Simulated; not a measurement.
# LuAlO3 (Pnma): a many-body input that goes wrong, and its mend

Aim: the G0W0 gap of LuAlO3 (Pnma). The first input has a fault.

Main program and level: unnamed code; G0W0 on LDA, plane waves, PAW.

In doubt: one-shot GW on d or f shells is unsure, so the values of those runs are not to be relied on.

## 1. The starting structure

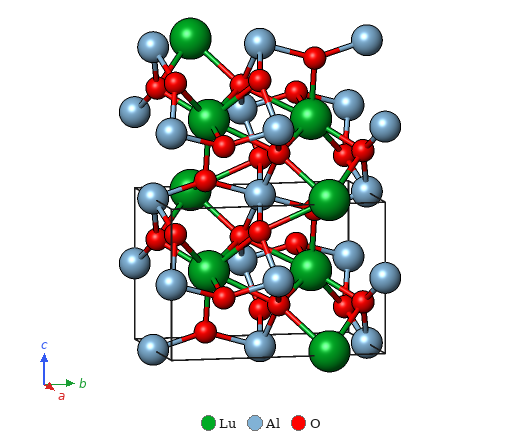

The starting structure, seen slightly off an axis (lutetium green, aluminium light blue, oxygen red). 1×1×2 cells are drawn. Some periodic images of atoms are drawn too.

The cell and positions are those that the Materials Project relaxed with its own functionals (PBE, PBE+U or r2SCAN), kept fixed. Spin-orbit coupling is left out unless a step names it. The default PAW set here is soft_2. Its files were made with PBE.

## 2. First try

input.yaml reads:

```yaml
crystal:
  lattice:
    - [5.361787, 0.0, 0.0]
    - [0.0, 7.36044, 0.0]
    - [0.0, 0.0, 5.119996]
  atoms:
    - { symbol: Lu, position: [0.936424, 0.75, 0.017124] }
    - { symbol: Lu, position: [0.436424, 0.75, 0.482876] }
    - { symbol: Lu, position: [0.563576, 0.25, 0.517124] }
    - { symbol: Lu, position: [0.063576, 0.25, 0.982876] }
    - { symbol: Al, position: [0.5, 0.0, 0.0] }
    - { symbol: Al, position: [0.5, 0.5, 0.0] }
    - { symbol: Al, position: [0.0, 0.0, 0.5] }
    - { symbol: Al, position: [0.0, 0.5, 0.5] }
    - { symbol: O, position: [0.46717, 0.25, 0.102102] }
    - { symbol: O, position: [0.200364, 0.552919, 0.198775] }
    - { symbol: O, position: [0.200364, 0.947081, 0.198775] }
    - { symbol: O, position: [0.700364, 0.947081, 0.301225] }
    - { symbol: O, position: [0.700364, 0.552919, 0.301225] }
    - { symbol: O, position: [0.96717, 0.25, 0.397898] }
    - { symbol: O, position: [0.03283, 0.75, 0.602102] }
    - { symbol: O, position: [0.299636, 0.052919, 0.698775] }
    - { symbol: O, position: [0.299636, 0.447081, 0.698775] }
    - { symbol: O, position: [0.799636, 0.052919, 0.801225] }
    - { symbol: O, position: [0.799636, 0.447081, 0.801225] }
    - { symbol: O, position: [0.53283, 0.75, 0.897898] }
kpoints:
  mp_grid: { grid: [2, 2, 2] }
hamiltonian:
  xc: lda
scf:
  occupations: { method: fixed }
gw:
  n_empty_bands: 213
  ecut_chi: 60
  qp_bands: [v4, c4]
  qp_kpoints: [[0.137, 0.291, 0]]
  screening: { model: contour_deformation }
```

The run is started by

```console
> dft run input.yaml --threads 24 --pin off --max-ram 82944MiB --backend cuda --events-out ev --progress --plain --runs-dir out --devices 1 --max-vram 78GiB
```

Numbers of over 12 decimals in the logs are rounded to 6 here.

The log of the run:

```text
Error: invalid value for `gw.qp_kpoints`: the listed point [0.137, 0.291, 0.0] is no point of the k-mesh [2, 2, 2] (kpoints.mp_grid); the nearest is [0.0, 0.5, 0.0]
```

Elapsed: 0.13 s, on 24 threads of Arm Neoverse V2, shared host; peak memory 0.053 GiB.

**What went wrong?**

The program refused the input before any cycle.

The program's message: “Error: invalid value for `gw.qp_kpoints`: the listed point [0.137, 0.291, 0.0] is no point of the k-mesh [2, 2, 2] (kpoints.mp_grid); the nearest is [0.0, 0.5, 0.0]”

The fault: point off the mesh. Quasiparticle levels are computed on points of the mesh alone.

## 3. A better input

Now the one-shot GW correction: screening in the RPA, then the self-energy of the levels asked for.

input.yaml, as its differences from that of step 2:

```diff
@@ -33,6 +33,6 @@
 gw:
-  n_empty_bands: 213
-  ecut_chi: 60
+  n_empty_bands: 431
+  ecut_chi: 96
   qp_bands: [v4, c4]
-  qp_kpoints: [[0.137, 0.291, 0]]
+  qp_kpoints: band_edges
   screening: { model: contour_deformation }
```

The log of the run:

```text
GPUs: using 1 of 1 available (devices: 1).
[...]
Crystal: 20 atoms, lattice volume = 202.061 Å³
Basis set: ecut = 420 eV, 3969 PW (Γ)
Bands: 112, of which v1, the nominal top of the filled ones, is band 92 counted from 1 (91 counted from 0)
Symmetry: 8 space group operations
[...]
k-points: 8
[...]
SCF iter   1: F=—  HF=-66725.527532 eV  |F-HF|=—  |Δ(HF+E_count)|=         —  Δρ=1.91e-2  dr2=6.73e-1  ethr=1.77e-3  ⟨swp⟩=6.0  Hψ=3539  notcnv=0  defer=130
[...]
SCF iter   9: F=-66725.328965 eV  HF=-66725.328965 eV  |F-HF|=4.84e-8  |Δ(HF+E_count)|=   1.48e-7  Δρ=4.82e-6  dr2=5.70e-8  ethr=5.43e-11  ⟨swp⟩=14.0  Hψ=6165  notcnv=0
SCF 1 converged in 9 iterations: F = -66725.328965 eV  dr2 = 5.70e-8
[...]
NSCF: frozen V_eff on 8 k-points
[...]
SCF converged after 9 iterations
[...]
0    96     18.0753   -10.9055    -4.5582   -17.1381  0.8262    19.7727    19.7496  root
     1    89     11.0916   -30.4802     5.0974   -24.4855  0.7843    10.1869    10.1944  root
     1    90     11.0916   -30.4802     5.0974   -24.4855  0.7843    10.1869    10.1944  root
     1    91     11.3895   -31.8301     5.1737   -25.7314  0.7846    10.4568    10.4646  root
     1    92     11.3895   -31.8301     5.1737   -25.7314  0.7846    10.4568    10.4646  root
     1    93     17.7051    -9.5174    -4.6406   -15.7288  0.8328    19.2955    19.2758  root
     1    94     17.7051    -9.5174    -4.6406   -15.7288  0.8328    19.2955    19.2758  root
     1    95     18.3646   -10.1125    -4.6903   -16.4122  0.8310    19.9952    19.9741  root
[...]
7    93     18.3251    -9.9904    -4.6676   -16.2611  0.8282    19.9498    19.9282  root
     7    94     18.3251    -9.9904    -4.6676   -16.2611  0.8282    19.9498    19.9282  root
     7    95     18.3251    -9.9904    -4.6676   -16.2611  0.8282    19.9498    19.9282  root
     7    96     18.3251    -9.9904    -4.6676   -16.2611  0.8282    19.9498    19.9282  root
```

Elapsed: 4.5 s, on 1 × NVIDIA GB200 (shared by 2 runs) with 24 threads; peak memory 1.6 GiB.

This step gave:

| Item | Value |
| --- | --- |
| bands summed | 523 |
| RPA ε∞ on this mesh (eigenvalues) | 3.965, 4.158, 4.168 |
| plane waves in the screening matrix | 415 |
| q-points in the mesh | 8 |
| G0W0 gap on the mesh | 7.631 eV |
| k of the valence top | 0, 0, 0 |
| k of the conduction bottom | 0, 0, 0 |
| starting gap on the mesh | 5.617 eV |
| Z at the valence top | 0.7867 |
| Z at the conduction bottom | 0.8358 |
| least direct G0W0 gap on the computed points | 7.631 eV |

The gap on the mesh goes from 5.62 eV to 7.63 eV, a correction of +2.01 eV. Between the two edge states, bare exchange in place of the xc potential would open the gap by 11.01 eV, and correlation takes back 9.00 eV.

## 4. What came out

```yaml
first_try: refused after 0.13 s
better_run: G0W0 gap on the mesh 7.63 eV (2×2×2 mesh, 431 empty bands, screening to 96 eV)
```

**Reading.** The second run differs in: empty bands, screening cutoff (eV) and points asked. Bands and cutoff are finite, so the gap is not at the basis limit. The miss can reach some tenths of an eV and take either sign; the mesh is an error of its own. The 2×2×2 mesh is coarse for this cell (its supercell is 10 Å along the shortest edge). The RPA ε∞ on it, from the LDA start, is 3.96, 4.16 and 4.17; such meshes misread the long-range screening, most where the gap is narrow. The many-body steps are scalar-relativistic: spin-orbit coupling is not in them.

[Paths, hosts, dates, memory and timing lines, banners, echoed tables and standing remarks are left out of the program output.]

[Logs are printed without paths, hosts, clocks, repeated set-up lines and the standing remarks that a program may print on its own settings, such as how far it seeks lower states.]

[Runs of the session that timed out or met a known fault of the program may be left out.]

[Cells called generated may have been cut or substituted from an entry of the Crystallography Open Database or the Materials Project.]

[Hosts, paths, dates, database ids (printed as entryN), source tags and the programs' standing remarks are cut or masked in the printed files.]
